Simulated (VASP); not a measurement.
# Band structure of PbF₂

Fluorocronite (PbF₂) (space group Fm3̄m, No. 225), a = 5.931 Å. The plot shows bands calculated in VASP with the PBE functional (a plane-wave cutoff of 460 eV and 6 × 6 × 6 k-points). Dots are the computed points. Zero is the top of the valence band.

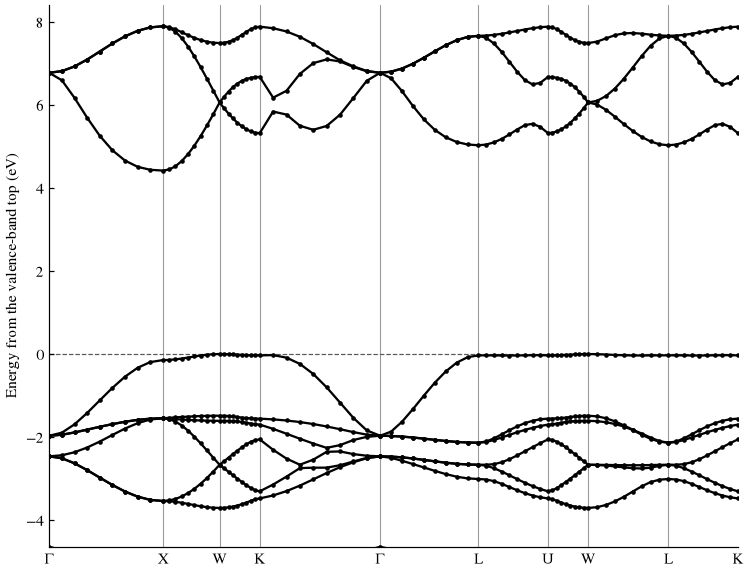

On the lines shown, the highest filled state is at W, the lowest empty one at X. That makes an indirect gap of 4.42 eV. Vertical transitions start at 4.57 eV, at X. The uppermost set of filled bands, six in number, spans 3.7 eV on these lines. Gaps from PBE tend to fall short of measured ones, often by a third or more. No spin–orbit coupling is included, which for Pb changes the bands noticeably.

| point | highest filled (eV) | lowest empty (eV) | difference (eV) |
| --- | --- | --- | --- |
| Γ | −1.97 | 6.78 | 8.75 |
| X | −0.15 | 4.42 | 4.57 |
| W | 0.00 | 6.06 | 6.06 |
| K | −0.03 | 5.32 | 5.35 |
| L | −0.03 | 5.03 | 5.06 |
| U | −0.03 | 5.32 | 5.35 |

Measured cost: 21 s on 4 MPI ranks of AMD EPYC 7R43 (Zen 3), shared host (VASP, SCF and bands, PBE, PbF2, 3 atoms, k-mesh 6×6×6, cutoff 460 eV).
